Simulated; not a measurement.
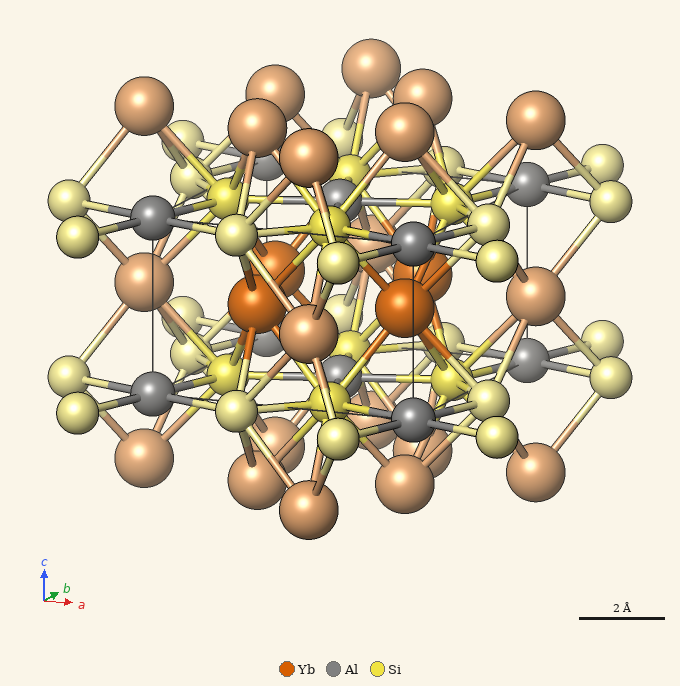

Figure 1. The structure (ball-and-stick view of the cell of the calculation, seen slightly off an axis; neighbours outside the cell are drawn fainter). Near neighbours in the crystal (not all of them lie inside the picture): Yb has 6 Si at 2.87 to 2.96 Å; Al has 4 Si at 2.66 Å; Si has 2 Al at 2.66 Å, 1 Si at 2.37 Å and 6 Yb at 2.87 to 2.96 Å.

## Yb₂AlSi₂: single-point calculation

The run: single-point calculation of Yb₂AlSi₂ (10 atoms in the cell). Method and program: DFT, PBEsol, plane waves, PAW, no spin polarisation.

The structure derives from an entry of the Crystallography Open Database.

### Input file
```yaml
crystal:
  lattice:
    - [6.7294214257, 0.0, 0.0]
    - [0.0, 6.7294214257, 0.0]
    - [0.0, 0.0, 4.2791246098]
  atoms:
    - { symbol: Yb, position: [0.1748948496, 0.6748948496, 0.5] }
    - { symbol: Yb, position: [0.3251051504, 0.1748948496, 0.5] }
    - { symbol: Yb, position: [0.8251051504, 0.3251051504, 0.5] }
    - { symbol: Yb, position: [0.6748948496, 0.8251051504, 0.5] }
    - { symbol: Al, position: [0.0, 0.0, 0.0] }
    - { symbol: Al, position: [0.5, 0.5, 0.0] }
    - { symbol: Si, position: [0.3755611772, 0.8755611772, 0.0] }
    - { symbol: Si, position: [0.1244388228, 0.3755611772, 0.0] }
    - { symbol: Si, position: [0.6244388228, 0.1244388228, 0.0] }
    - { symbol: Si, position: [0.8755611772, 0.6244388228, 0.0] }
basis:
  ecutwfc: 420
  ecutrho_ratio: 9
kpoints:
  mp_grid: { grid: [6, 6, 8] }
hamiltonian:
  xc: pbesol
scf:
  occupations: { method: gaussian, width: 0.05 }
output:
  forces: true
  eigenvalues: true
  stress: true
```

Run on 8 threads of Arm Neoverse V1, 24 GiB of memory available, shared host.

Command:
```bash
dft run input.yaml --threads 8 --pin off --max-ram 14336MiB --backend cpu --events-out ev --progress --plain --runs-dir out
```

### The program's output
```
Engine: dft, aarch64-unknown-linux-gnu
Pseudopotentials: kind: paw
Pseudopotential: Yb, paw, valence charge 24, recommended cutoff 420 eV (normal), Yb.paw
Pseudopotential: Al, paw, valence charge 3, recommended cutoff 420 eV (normal), Al.paw
Pseudopotential: Si, paw, valence charge 4, recommended cutoff 420 eV (normal), Si.paw
Functional definition: PBEsol
  exchange = pbesol_x
  correlation = pbesol_c
Crystal: 10 atoms, lattice volume = 193.781 Å³
Basis set: ecut = 420 eV, 3799 PW (Γ), exchange–correlation on 144×144×90 points (8 copies of the dense FFT grid, shifted against one another)
Bands: 71, of which v1, the nominal top of the filled ones, is band 59 counted from 1 (58 counted from 0)
Symmetry: 16 space group operations
Space group: P4/mbm (ITA 127), of the structure as read, at distance tolerance 5.8e-5 Å
k-points: 50 of 288
Non-local potential: Yb, projectors of the file, l = 0: 3, l = 1: 2, l = 2: 2, l = 3: 3
Non-local potential: Al, projectors of the file, l = 0: 2, l = 1: 2, l = 2: 1
Non-local potential: Si, projectors of the file, l = 0: 2, l = 1: 2, l = 2: 2
PAW form: soft (Blöchl's): semilocal exchange-correlation on the pseudo side does not see the compensation charge
PAW frozen core: Yb, regenerated for the run's functional, and the local potential with it (the file was generated under x = pbe(κ = 0.804, μ = 0.2195149727645171), c = pbe(β = 0.06672455060314922))
PAW frozen core: Al, regenerated for the run's functional, and the local potential with it (the file was generated under x = pbe(κ = 0.804, μ = 0.2195149727645171), c = pbe(β = 0.06672455060314922))
PAW frozen core: Si, regenerated for the run's functional, and the local potential with it (the file was generated under x = pbe(κ = 0.804, μ = 0.2195149727645171), c = pbe(β = 0.06672455060314922))
PAW one-centre angular grid: Yb, 590 points (default); XC on 64 Gauss nodes
PAW one-centre angular grid: Al, 110 points (default); XC on 64 Gauss nodes
PAW one-centre angular grid: Si, 110 points (default); XC on 64 Gauss nodes
Initial density: superposition of atomic densities (neutral atoms: chi_scale 0, normalization atom), corrected by the library's trained network
Initial wavefunctions: pseudopotential atomic-orbital guess
Functional: x = pbesol(κ = 0.804, μ = 0.12345679012345678), c = pbesol(β = 0.046)
SCF iter   1: F=—  HF=-58247.583594 eV  |F-HF|=—  |Δ(HF+E_count)|=         —  Δρ=1.30e-2  dr2=3.59e-1  ethr=1.77e-3  ⟨swp⟩=7.7  Hψ=16164  notcnv=0  defer=32
preconditioner: auto → Kerker (q_TF=auto, 2.512 Å⁻¹)  [metal: Δε(μ)=0.015 eV  Ē_g=8.898 eV  σ=0.050 eV  W_gap=0.17  n_scr=46 (ndim 8)  ℏωp=28.0 eV  f_vac=0.000  D(μ)=11.98/eV (n_scr^D=128)]
SCF iter   2: F=—  HF=-58247.558365 eV  |F-HF|=—  |Δ(HF+E_count)|=   2.52e-2  Δρ=4.98e-3  dr2=6.79e-2  ethr=3.04e-4  ⟨swp⟩=2.2  Hψ=7110  notcnv=0  defer=179
SCF iter   3: F=—  HF=-58247.549486 eV  |F-HF|=—  |Δ(HF+E_count)|=   8.88e-3  Δρ=1.74e-3  dr2=1.17e-2  ethr=5.76e-5  ⟨swp⟩=1.3  Hψ=3446  notcnv=0  defer=194
SCF iter   4: F=—  HF=-58247.549062 eV  |F-HF|=—  |Δ(HF+E_count)|=   4.24e-4  Δρ=2.52e-4  dr2=7.54e-5  ethr=9.90e-6  ⟨swp⟩=2.0  Hψ=5430  notcnv=0  defer=194
SCF iter   5: F=—  HF=-58247.549109 eV  |F-HF|=—  |Δ(HF+E_count)|=   4.66e-5  Δρ=2.76e-4  dr2=1.68e-4  ethr=6.39e-8  ⟨swp⟩=3.2  Hψ=8829  notcnv=0  defer=194
SCF iter   6: F=—  HF=-58247.549033 eV  |F-HF|=—  |Δ(HF+E_count)|=   7.56e-5  Δρ=9.62e-5  dr2=3.74e-5  ethr=6.39e-8  ⟨swp⟩=2.0  Hψ=6243  notcnv=0  defer=196
SCF iter   7: F=—  HF=-58247.549024 eV  |F-HF|=—  |Δ(HF+E_count)|=   9.37e-6  Δρ=2.29e-5  dr2=1.26e-6  ethr=3.17e-8  ⟨swp⟩=2.0  Hψ=5245  notcnv=0  defer=196
SCF iter   8: F=—  HF=-58247.549024 eV  |F-HF|=—  |Δ(HF+E_count)|=   2.56e-7  Δρ=8.38e-6  dr2=1.98e-7  ethr=1.07e-9  ⟨swp⟩=2.2  Hψ=6323  notcnv=0  defer=196
SCF iter   9: F=-58247.549024 eV  HF=-58247.549024 eV  |F-HF|=3.28e-8  |Δ(HF+E_count)|=   4.92e-8  Δρ=3.29e-6  dr2=1.86e-8  ethr=8.47e-11  ⟨swp⟩=13.3  Hψ=22050  notcnv=0
SCF 1 converged in 9 iterations: F = -58247.549024 eV  dr2 = 1.86e-8
  greatest PAW one-centre occupation: 0.997 electrons in one spin orbital (limit 2), on the Yb atom at site 3 (counted from 0), in its partial waves of l = 0
```

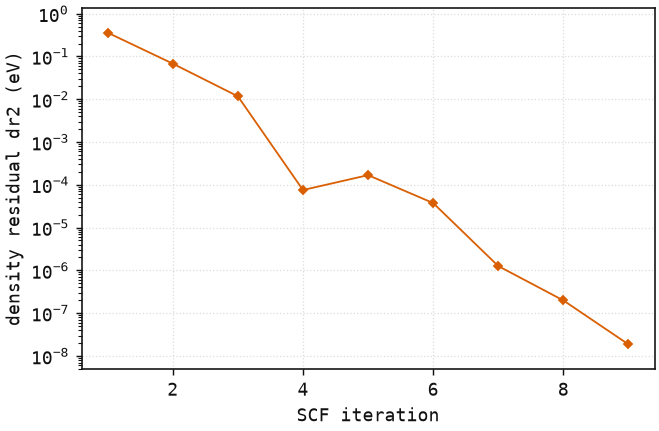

Figure 2. Convergence of the self-consistent field: density residual dr2 against the SCF iteration. The residual comes down, with one marked jump up, by a factor of about 2, at step 5.

```
SCF converged after 9 iterations
Free energy (F): -58247.549024 eV
Harris-Foulkes:  -58247.549024 eV  (|F-HF|=3.28e-8)
Internal energy: -58247.531972 eV  (E = F + TS)
E sigma→0 (E₀):  -58247.540498 eV
Entropy (-TS):   -0.017052 eV (-1.705 meV/atom)
Fermi energy:    11.960189 eV
--- Per-component energies (eV) ---
  E_band       = 303.571251
  E_kinetic    = 1668.763986
  E_local      = -26253.900266  (includes V_loc(G=0)·N_el)
  E_nonlocal   = 2277.210711
  E_hartree    = 11599.582790
  E_xc         = -966.349084
  E_vxc        = -1083.806390  (∫ρ·V_xc dr)
  E_paw        = -31817.072843  (= ΣΔE_a)
  E_vpaw       = 496.140640  (= ΣTr[D̂ρ^β])
  E_aug_tail   = 0.000001  (compensation charges beyond the density's cutoff)
  E_ewald      = -14760.448565
  E_core_change = 4.681297  (= ΣΔE_core)
  E_smearing   = -0.017052  (= −TS)
  E_closure    = 0.000000  (closes the sum)
  Σ components = -58247.549024   (vs F -58247.549024, Δ=0.00e0)
--- Forces (eV/Å), atoms counted from 1 ---
  atom   1  Yb     0.00093005     0.00093005     0.00000000
  atom   2  Yb    -0.00093005     0.00093005     0.00000000
  atom   3  Yb    -0.00093005    -0.00093005     0.00000000
  atom   4  Yb     0.00093005    -0.00093005     0.00000000
  atom   5  Al     0.00000000    -0.00000000     0.00000000
  atom   6  Al     0.00000000     0.00000000     0.00000000
  atom   7  Si    -0.00482569    -0.00482569     0.00000000
  atom   8  Si     0.00482569    -0.00482569     0.00000000
  atom   9  Si     0.00482569     0.00482569     0.00000000
  atom  10  Si    -0.00482569     0.00482569     0.00000000
  max |Σ_I F_I| component: 9.54e-18 eV/Å
--- Stress (GPa, compression-positive) ---
        0.002817       0.000000       0.000000
        0.000000       0.002817       0.000000
        0.000000       0.000000       0.022248
  P = ⅓ Tr σ = 0.0093 GPa (0.093 kbar)
--- Band table (eV; the first three rows and the last of 50) ---
  k-point 0: bands = ["-39.0850", "-39.0615", "-39.0612", "-39.0612", "-11.6766", "-11.4837", "-11.4781", "-11.4638", "-11.4638", "-11.3990", "-11.3990", "-11.3944", "-11.3615", "-11.1899", "-11.1496", "-11.1496", "1.4950", "3.6492", "4.9674", "4.9674", "6.2574", "7.4217", "8.3529", "8.3529", "8.6277", "9.6476", "10.5092", "11.0073", "11.1564", "11.1564", "11.4321", "11.5459", "11.5459", "11.5570", "11.5587", "11.5820", "11.5912", "11.5950", "11.6064", "11.6064", "11.6080", "11.6090", "11.6377", "11.6377", "11.6580", "11.6590", "11.6617", "11.6813", "11.6813", "11.6875", "11.6875", "11.7005", "11.7189", "11.7189", "11.7229", "11.8980", "11.9799", "12.0656", "12.0656", "12.4916", "12.7366", "12.7366", "13.2356", "13.7764", "14.3560", "15.0447", "15.5502", "15.5502", "16.0340", "16.4474", "16.4474"]
  k-point 1: bands = ["-39.0848", "-39.0614", "-39.0611", "-39.0611", "-11.6738", "-11.4915", "-11.4821", "-11.4623", "-11.4623", "-11.4083", "-11.4083", "-11.4034", "-11.3603", "-11.1893", "-11.1490", "-11.1490", "1.6321", "3.6172", "5.0438", "5.0438", "6.2376", "7.4340", "8.3556", "8.3556", "8.6820", "9.4766", "9.7877", "11.0442", "11.0442", "11.3438", "11.4688", "11.4903", "11.5323", "11.5512", "11.5512", "11.5737", "11.5907", "11.6080", "11.6105", "11.6105", "11.6126", "11.6277", "11.6344", "11.6344", "11.6564", "11.6600", "11.6660", "11.6735", "11.6735", "11.6887", "11.6887", "11.7053", "11.7149", "11.7188", "11.7188", "11.8603", "11.9083", "11.9083", "12.3087", "12.5719", "12.7851", "13.0962", "13.0962", "14.4827", "14.5434", "15.3670", "15.3670", "15.5235", "15.7856", "15.7856", "16.2075"]
  k-point 2: bands = ["-39.0845", "-39.0611", "-39.0609", "-39.0609", "-11.6670", "-11.5235", "-11.4785", "-11.4586", "-11.4586", "-11.4305", "-11.4305", "-11.4251", "-11.3574", "-11.1878", "-11.1474", "-11.1474", "2.0022", "3.5352", "5.2248", "5.2248", "6.1885", "7.4383", "8.2523", "8.4184", "8.4184", "8.9263", "10.0395", "10.7245", "10.7245", "11.2444", "11.2654", "11.4989", "11.5278", "11.5588", "11.5588", "11.5799", "11.5826", "11.6032", "11.6131", "11.6131", "11.6248", "11.6397", "11.6397", "11.6538", "11.6552", "11.6594", "11.6594", "11.6653", "11.6744", "11.6850", "11.6850", "11.6916", "11.7150", "11.7150", "11.7206", "11.7758", "11.7781", "11.7781", "12.0043", "12.7853", "13.6793", "13.6933", "13.6933", "14.6380", "14.6380", "14.7701", "14.8783", "15.3620", "15.3620", "15.5607", "16.2168"]
  k-point 49: bands = ["-39.0723", "-39.0723", "-39.0605", "-39.0605", "-11.5103", "-11.5103", "-11.5074", "-11.5074", "-11.4638", "-11.4638", "-11.4206", "-11.4206", "-11.3238", "-11.3238", "-11.1878", "-11.1878", "3.2007", "3.2007", "4.5110", "4.5110", "8.3369", "8.3369", "8.9265", "8.9265", "9.1024", "9.1024", "9.2727", "9.2727", "9.5321", "9.5321", "11.0974", "11.0974", "11.4910", "11.4910", "11.5513", "11.5513", "11.5891", "11.5891", "11.6216", "11.6216", "11.6536", "11.6536", "11.6578", "11.6578", "11.6587", "11.6587", "11.6781", "11.6781", "11.6915", "11.6915", "11.7034", "11.7034", "11.7116", "11.7116", "11.7403", "11.7403", "11.7469", "11.7469", "11.7720", "11.7720", "12.7387", "12.7387", "14.5478", "14.5478", "14.7040", "14.7040", "14.8802", "14.8802", "16.0923", "16.0923", "16.2718"]
```

### Key numbers

| quantity | value |
| --- | --- |
| outcome | converged |
| space group (tolerance 0.01 Å) | P4/mbm (127) |
| electrons treated | 118 |
| free energy | −58247.5490 eV |
| Fermi energy | 11.960 eV |
| gap on the k-point mesh | none (metallic) |
| pressure | 0.01 GPa |
| largest force (length of the vector) | 0.007 eV/Å |
| wall time | 9.5 s (CPU time 69 s) |
| peak memory | 1.3 GiB |

### Remarks

Settings chosen away from the usual ones: basis.ecutrho_ratio set to 9.
